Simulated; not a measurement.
**From PBE to G0W0: PtSe2 (layers cut from the bulk crystal)**

Wanted: the gap of PtSe2 (layers cut from the bulk crystal) with a many-body correction, and the time that it takes.

Method: PBE, then G0W0 on it, plane waves, PAW.

**1. The starting structure**

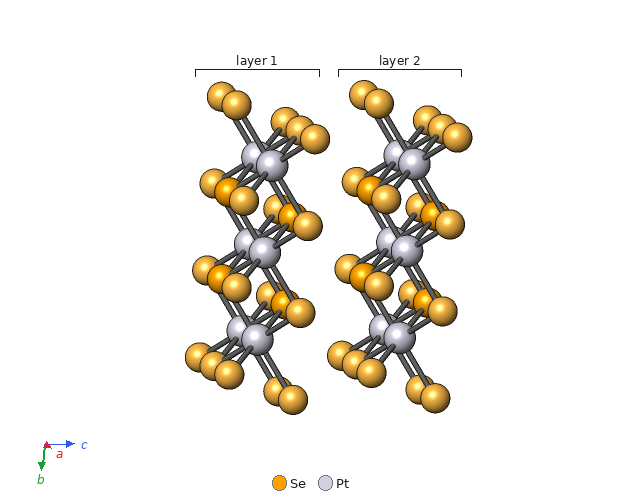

The starting structure, seen from the side, with the c axis across the page (selenium orange, platinum light grey). 1×2×1 cells are drawn. Some periodic images of atoms are drawn too.

The cell holds 6 atoms: 4 Se and 2 Pt. Cell: a = 3.724 Å, b = 3.724 Å, c = 42.400 Å, α = 90.0°, β = 90.0°, γ = 120.0°. It derives from PtSe2. Regions: layer 1, 3 atoms (2 Se and 1 Pt); layer 2, 3 atoms (2 Se and 1 Pt). Vacuum lies along c.

Coordinates:

```cif
data_structure
_symmetry_space_group_name_H-M 'P 1'
_symmetry_Int_Tables_number 1
_cell_length_a 3.7240
_cell_length_b 3.7240
_cell_length_c 42.4000
_cell_angle_alpha 90.000
_cell_angle_beta 90.000
_cell_angle_gamma 120.000
_cell_volume 509.23
loop_
_atom_site_label
_atom_site_type_symbol
_atom_site_fract_x
_atom_site_fract_y
_atom_site_fract_z
_atom_site_occupancy
Se1 Se 0.66667 0.33333 0.41046 1
Pt2 Pt 0.00000 0.00000 0.44031 1
Se3 Se 0.33333 0.66667 0.47015 1
Se4 Se 0.66667 0.33333 0.52985 1
Pt5 Pt 0.00000 0.00000 0.55969 1
Se6 Se 0.33333 0.66667 0.58954 1
```

The start is a generated structure, not a measured one. At the settings of the band run the largest force is still 0.12 eV/Å. Spin-orbit coupling is left out unless a step names it. The default PAW set here is soft_2. Its files were made with PBE. The Coulomb interaction is cut off across the vacuum.

**2. Relaxation**

The structure is relaxed first.

This step: DFT, PBE-D3(BJ), plane waves, PAW.

Contents of input.yaml:

```yaml
crystal:
  lattice:
    - [3.724, 0.0, 0.0]
    - [-1.862, 3.2250786037, 0.0]
    - [0.0, 0.0, 42.4]
  atoms:
    - { symbol: Se, position: [0.66666667, 0.33333333, 0.410459902] }
    - { symbol: Pt, position: [0.0, 0.0, 0.4403066073] }
    - { symbol: Se, position: [0.33333333, 0.66666667, 0.4701533036] }
    - { symbol: Se, position: [0.66666667, 0.33333333, 0.5298466964] }
    - { symbol: Pt, position: [0.0, 0.0, 0.5596933927] }
    - { symbol: Se, position: [0.33333333, 0.66666667, 0.589540098] }
  periodic: [true, true, false]
kpoints:
  mp_grid: { grid: [6, 6, 1] }
hamiltonian:
  xc: pbe
  dispersion: d3bj
scf:
  occupations: { method: fermi_dirac, width: 0.02 }
relax:
  f_tol: 0.01
  max_steps: 100
  cell: {}
```

Run with:

```bash
$ dft run input.yaml --threads 3 --pin off --max-ram 92160MiB --backend cuda --events-out ev --progress --plain --runs-dir out --devices 1 --max-vram 13GiB
```

Numbers of over 12 decimals in the logs are rounded to 6 here.

Output:

```text
GPUs: using 1 of 1 available (devices: 1).
Engine: dft, x86_64-unknown-linux-gnu
Pseudopotentials: kind: paw
Pseudopotential: Se, paw, valence charge 16, recommended cutoff 420 eV (normal), Se.paw
Pseudopotential: Pt, paw, valence charge 18, recommended cutoff 420 eV (normal), Pt.paw
Functional definition: PBE
  parameter kappa = 0.804
  parameter beta = 0.066725
  exchange = pbe_x(kappa = kappa, mu = beta*pi^2/3)
  correlation = pbe_c(beta = beta)
device memory: the entry about to start is reckoned to put 4.8 GiB on a device that reports 51.8 GiB free (of which the cap on the GPU budget leaves the run 13.0 GiB)
GPU FFT provider: cuFFT
GPU libraries: cuBLAS 13.8.2, cuFFT 12.4.0, cuSOLVER 12.3.4
Crystal: 6 atoms, lattice volume = 509.232 Å³
Basis set: ecut = 420 eV, 9993 PW (Γ), exchange–correlation on 50×50×576 points (8 copies of the dense FFT grid, shifted against one another)
Bands: 60, of which v1, the nominal top of the filled ones, is band 50 counted from 1 (49 counted from 0)
Symmetry: 12 space group operations
Space group: P-3m1 (ITA 164), of the structure as read, at distance tolerance 8.0e-5 Å
k-points: 7 of 36
Non-local potential: Se, projectors of the file, l = 0: 2, l = 1: 2, l = 2: 3, l = 3: 1
Non-local potential: Pt, projectors of the file, l = 0: 3, l = 1: 2, l = 2: 2, l = 3: 1
PAW form: soft (Blöchl's): semilocal exchange-correlation on the pseudo side does not see the compensation charge
PAW one-centre angular grid: Se, 590 points (default); XC on 64 Gauss nodes
PAW one-centre angular grid: Pt, 590 points (default); XC on 64 Gauss nodes
Initial density: superposition of atomic densities (neutral atoms: chi_scale 0, normalization atom), corrected by the library's trained network
Initial wavefunctions: pseudopotential atomic-orbital guess
GPU buffer pool allocated for 180000 grid points (all kernels)
GPU transforms: local potential and band sums: pruned to the plane-wave sphere, on 25×25×288
Functional: x = pbe(κ = 0.804, μ = 0.219515), c = pbe(β = 0.066725)
SCF iter   1: F=—  HF=-46926.894732 eV  |F-HF|=—  |Δ(HF+E_count)|=         —  Δρ=1.60e-3  dr2=1.35e-2  ethr=1.77e-3  ⟨swp⟩=14.6  Hψ=2404  notcnv=0  defer=2
preconditioner: auto → Resta (q_TF=auto, 2.080 Å⁻¹)  ε∞=2.3  [insulator: Δε(μ)=0.882 eV  Ē_g=9.735 eV  σ=0.020 eV  W_gap=1.00  n_scr=82 (ndim 8)  ℏωp=10.9 eV  f_vac=0.742  D(μ)=0.00/eV (n_scr^D=0)  ε∞_Penn≈2.3  vacuum switching on, ρ_ref=6.9e-3 e/Å³]
SCF iter   2: F=—  HF=-46926.883463 eV  |F-HF|=—  |Δ(HF+E_count)|=   1.13e-2  Δρ=9.20e-4  dr2=1.29e-2  ethr=1.35e-5  ⟨swp⟩=4.3  Hψ=1178  notcnv=0  defer=32
SCF iter   3: F=—  HF=-46926.882571 eV  |F-HF|=—  |Δ(HF+E_count)|=   8.92e-4  Δρ=5.18e-4  dr2=2.59e-3  ethr=1.29e-5  ⟨swp⟩=2.9  Hψ=551  notcnv=0  defer=32
SCF iter   4: F=—  HF=-46926.882972 eV  |F-HF|=—  |Δ(HF+E_count)|=   4.01e-4  Δρ=3.42e-4  dr2=1.39e-3  ethr=2.59e-6  ⟨swp⟩=3.0  Hψ=662  notcnv=0  defer=32
SCF iter   5: F=—  HF=-46926.883119 eV  |F-HF|=—  |Δ(HF+E_count)|=   1.46e-4  Δρ=1.17e-4  dr2=1.62e-4  ethr=1.39e-6  ⟨swp⟩=2.4  Hψ=500  notcnv=0  defer=32
SCF iter   6: F=—  HF=-46926.882691 eV  |F-HF|=—  |Δ(HF+E_count)|=   4.28e-4  Δρ=2.63e-5  dr2=2.08e-6  ethr=1.62e-7  ⟨swp⟩=2.7  Hψ=614  notcnv=0  defer=32
SCF iter   7: F=—  HF=-46926.883239 eV  |F-HF|=—  |Δ(HF+E_count)|=   5.48e-4  Δρ=6.97e-6  dr2=2.00e-7  ethr=2.08e-9  ⟨swp⟩=3.9  Hψ=968  notcnv=0  defer=32
SCF iter   8: F=-46926.883239 eV  HF=-46926.883239 eV  |F-HF|=7.18e-8  |Δ(HF+E_count)|=   4.20e-7  Δρ=1.83e-6  dr2=1.43e-8  ethr=1.00e-10  ⟨swp⟩=6.9  Hψ=1775  notcnv=0
SCF 1 converged in 8 iterations: F = -46926.883239 eV  dr2 = 1.43e-8
  greatest PAW one-centre occupation: 1.000 electrons in one spin orbital (limit 2), on the Pt atom at site 4 (counted from 0), in its partial waves of l = 0
relax step   1: F+E_penalty+E_count = -46926.88323941 eV  Δ(F+E_penalty+E_count) = +0.000e0 eV  max|allowed force component| = 6.788e-1 eV/Å  Δτ_max = 0.0000 Å  P = +3.353 N/m  Ω = 509.232 Å³  fix = [c, alpha, beta]  reactions: c +0.000 N/m  (8 SCF iters, dr2 threshold 1.00e-7 eV, accepted)
[...]
relax step   2: F+E_penalty+E_count = -46926.88953111 eV  Δ(F+E_penalty+E_count) = -6.292e-3 eV  max|allowed force component| = 6.486e-1 eV/Å  Δτ_max = 0.1909 Å  P = -1.288 N/m  Ω = 507.004 Å³  energy of the carried Pulay correction = +1.117e-4 eV  fix = [c, alpha, beta]  reactions: c -0.000 N/m  (8 SCF iters, dr2 threshold 6.00e-7 eV, accepted)
[...]
relax step   3: F+E_penalty+E_count = -46926.95291950 eV  Δ(F+E_penalty+E_count) = -6.339e-2 eV  max|allowed force component| = 2.888e-2 eV/Å  Δτ_max = 0.1055 Å  P = -0.198 N/m  Ω = 512.331 Å³  energy of the carried Pulay correction = -1.545e-4 eV  fix = [c, alpha, beta]  reactions: c -0.000 N/m  (8 SCF iters, dr2 threshold 6.00e-7 eV, accepted)
[...]
relax step   4: F+E_penalty+E_count = -46926.95490536 eV  Δ(F+E_penalty+E_count) = -1.986e-3 eV  max|allowed force component| = 1.238e-2 eV/Å  Δτ_max = 0.0333 Å  P = +0.073 N/m  Ω = 512.558 Å³  energy of the carried Pulay correction = -1.657e-4 eV  fix = [c, alpha, beta]  reactions: c +0.000 N/m  (8 SCF iters, dr2 threshold 5.21e-8 eV, accepted)
[...]
relax step   5: F+E_penalty+E_count = -46926.95497989 eV  Δ(F+E_penalty+E_count) = -7.454e-5 eV  max|allowed force component| = 1.123e-3 eV/Å  Δτ_max = 0.0072 Å  P = +0.013 N/m  Ω = 512.804 Å³  energy of the carried Pulay correction = -1.780e-4 eV  fix = [c, alpha, beta]  reactions: c +0.000 N/m  (9 SCF iters, dr2 threshold 9.57e-9 eV, accepted)
[...]
relax step   6: F+E_penalty+E_count = -46926.95515479 eV  Δ(F+E_penalty+E_count) = -1.749e-4 eV  max|allowed force component| = 1.153e-3 eV/Å  Δτ_max = 0.0000 Å  P = +0.011 N/m  Ω = 512.804 Å³  fix = [c, alpha, beta]  reactions: c +0.000 N/m  stress off target by 1.14e-2 N/m on what of the cell is left free  SCF on the basis re-selected at this cell (its energy is not comparable with the rows above)  (9 SCF iters)
basis re-selected at this cell: Δ(F+E_penalty+E_count) = -1.749e-4 eV, ΔP = -0.002 N/m vs the last step (what re-selecting the basis moved, of the pressure what is left beyond the Pulay correction that the steps carried, after the strain that the cell walked since its last selection, with what the two solves' SCF thresholds leave and, on support functions, any second-order correction that the steps lacked; it is no m [...]
SCF converged after 9 iterations
an eigenvalue changed by more than its tolerance at an iteration that met the thresholds in force, so the SCF went on 1 time: the last check found none over its tolerance
Free energy (F): -46926.955155 eV
Harris-Foulkes:  -46926.955155 eV  (|F-HF|=4.51e-10)
Internal energy: -46926.955155 eV  (E = F + TS)
E sigma→0 (E₀):  -46926.955155 eV
Fermi energy:    -4.721279 eV
--- Per-component energies (eV) ---
  E_band       = -3705.398284
  E_kinetic    = 1747.847563
  E_local      = -574129.557666  (includes V_loc(G=0)·N_el)
  E_nonlocal   = -1980.946014
  E_hartree    = 285681.355627
  E_xc         = -940.490244
  E_vxc        = -998.605768  (∫ρ·V_xc dr)
  E_paw        = -26555.907363  (= ΣΔE_a)
  E_vpaw       = 293.154642  (= ΣTr[D̂ρ^β])
  E_aug_tail   = -0.001976  (compensation charges beyond the density's cutoff)
  E_ewald      = 269253.071725
  E_disp       = -2.326806  (pairwise vdW)
  E_smearing   = -0.000000  (= −TS)
  E_closure    = -0.000000  (closes the sum)
  Σ components = -46926.955155   (vs F -46926.955155, Δ=0.00e0)
--- Forces (eV/Å), atoms counted from 1 ---
  atom   1  Se     0.00000000    -0.00000000    -0.00008638
  atom   2  Pt    -0.00000000     0.00000000    -0.00047277
  atom   3  Se     0.00000000     0.00000000    -0.00115268
  atom   4  Se    -0.00000000    -0.00000000     0.00115268
  atom   5  Pt     0.00000000    -0.00000000     0.00047277
  atom   6  Se    -0.00000000     0.00000000     0.00008638
  max |Σ_I F_I| component: 5.78e-18 eV/Å
--- 2D stress c σ (N/m, compression-positive) ---
        0.011353      -0.000000      -0.000000
       -0.000000       0.011353      -0.000000
       -0.000000      -0.000000       0.000000
  P = ½ c Tr σ = 0.0114 N/m
--- Band table (eV; the first three rows and the last of 7) ---
  k-point 0: bands = [... 46 lower, -6.0826, -5.7203, -5.7203, -5.0371, -3.1674, -3.1674, -2.5836, -2.5836, ... 6 higher]
  k-point 1: bands = [... 46 lower, -6.1567, -5.8895, -5.7554, -5.1712, -3.9637, -3.5909, -3.5217, -2.8119, ... 6 higher]
  k-point 2: bands = [... 46 lower, -6.8948, -6.7346, -6.4780, -5.7712, -4.3157, -3.6163, -3.3338, -2.7938, ... 6 higher]
  k-point 6: bands = [... 46 lower, -7.0060, -7.0060, -6.5427, -6.5427, -4.3764, -4.3764, -3.1601, -3.1601, ... 6 higher]
  the weakly bound empty levels are not read free of the cell's end (no_gap_told)
--- Relaxed structure (5 steps of the walk, 5 accepted, 1 SCFs on fresh bases) ---
  F+E_penalty+E_count = -46926.95515479 eV   max|allowed force component| = 1.153e-3 eV/Å   (the final SCF, on the basis selected at the relaxed cell)
  cell:  # Å, volume = 512.8037 Å³
    - [3.737036, 0.0, 0]
    - [-1.868518, 3.236368, 0]
    - [0, 0, 42.4]
  atoms:
    - { symbol: Se, position: [0.666667, 0.333333, 0.411445] }
    - { symbol: Pt, position: [3.3626151068492695e-18, 0, 0.442610] }
    - { symbol: Se, position: [0.333333, 0.666667, 0.472935] }
    - { symbol: Se, position: [0.666667, 0.333333, 0.527065] }
    - { symbol: Pt, position: [-3.3626151068492688e-18, 0, 0.557390] }
    - { symbol: Se, position: [0.333333, 0.666667, 0.588555] }
```

The job ended after 14 s (1 × NVIDIA H100 80GB HBM3 (shared by 6 runs) with 3 threads of AMD EPYC 7R13 (Zen 3), shared host; peak memory 1.1 GiB).

The steps of the relaxation:

| step | energy less that of the first step (eV) | largest force component (eV/Å) | volume (Å³) |
| --- | --- | --- | --- |
| 1 | 0.0000 | 0.6788 | 509.23 |
| 2 | -0.0063 | 0.6486 | 507.00 |
| 3 | -0.0697 | 0.0289 | 512.33 |
| 4 | -0.0717 | 0.0124 | 512.56 |
| 5 | -0.0717 | 0.0011 | 512.80 |
| 6* | -0.0719 | 0.0012 | 512.80 |

Relaxation steps marked * repeat the geometry before them on a plane-wave basis chosen anew for their cell, so energy and pressure can jump there.

The run keeps the 12 symmetry operations that it works with, so distortions that break them were not tested.

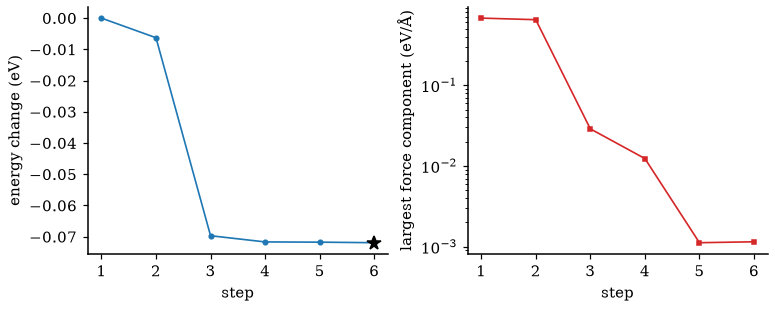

Energy and largest force along the relaxation. Stars mark steps on a basis chosen anew.

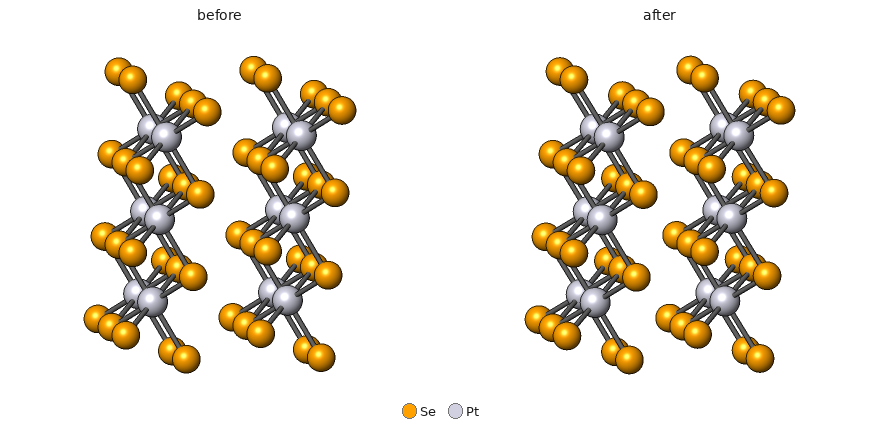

The structure before and after the relaxation, drawn at the same scale.

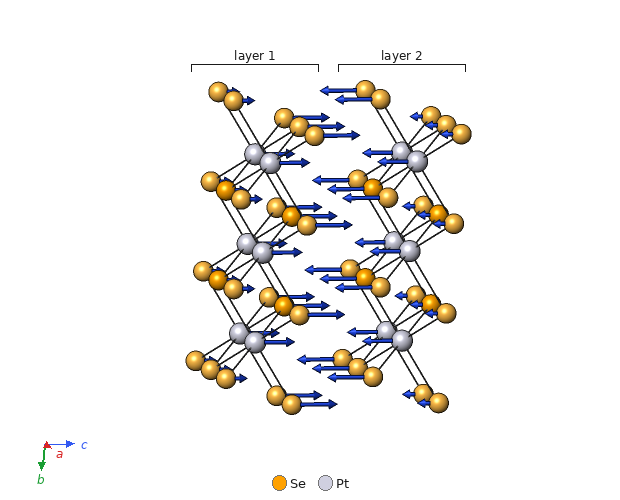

Displacements in the relaxation, exaggerated, measured against the changing cell; the longest in the cell stands for 0.12 Å. 1×2×1 cells are drawn. Some periodic images of atoms are drawn too.

| cell as run | before | after | change |
| --- | --- | --- | --- |
| a (Å) | 3.724 | 3.737 | +0.4 % |
| b (Å) | 3.724 | 3.737 | +0.4 % |

The atoms that moved most (Å, along periodic axes as changes of fractional coordinates times the final cell, across vacuum about the mean position):

| atom | dx | dy | dz | length |
| --- | --- | --- | --- | --- |
| Se3 | 0.000 | 0.000 | 0.118 | 0.118 |
| Se4 | 0.000 | 0.000 | -0.118 | 0.118 |
| Pt5 | 0.000 | 0.000 | -0.098 | 0.098 |
| Pt2 | 0.000 | 0.000 | 0.098 | 0.098 |
| Se6 | 0.000 | 0.000 | -0.042 | 0.042 |
| Se1 | 0.000 | 0.000 | 0.042 | 0.042 |

The relaxed structure:

```cif
data_structure
_symmetry_space_group_name_H-M 'P 1'
_symmetry_Int_Tables_number 1
_cell_length_a 3.7370
_cell_length_b 3.7370
_cell_length_c 42.4000
_cell_angle_alpha 90.000
_cell_angle_beta 90.000
_cell_angle_gamma 120.000
_cell_volume 512.80
loop_
_atom_site_label
_atom_site_type_symbol
_atom_site_fract_x
_atom_site_fract_y
_atom_site_fract_z
_atom_site_occupancy
Se1 Se 0.66667 0.33333 0.41144 1
Pt2 Pt 0.00000 0.00000 0.44261 1
Se3 Se 0.33333 0.66667 0.47293 1
Se4 Se 0.66667 0.33333 0.52707 1
Pt5 Pt 0.00000 0.00000 0.55739 1
Se6 Se 0.33333 0.66667 0.58856 1
```

The program's warnings for this run: band table not solved further.

[end of part 1 of 3]

[Paths, hosts, dates, memory and timing lines, banners, echoed tables and standing remarks are left out of the program output.]

[Logs are printed without paths, hosts, clocks, repeated set-up lines and the standing remarks that a program may print on its own settings, such as how far it seeks lower states.]

[Runs of the session that timed out or met a known fault of the program may be left out.]

[Cells called generated may have been cut or substituted from an entry of the Crystallography Open Database or the Materials Project.]

[Hosts, paths, dates, database ids (printed as entryN), source tags and the programs' standing remarks are cut or masked in the printed files.]
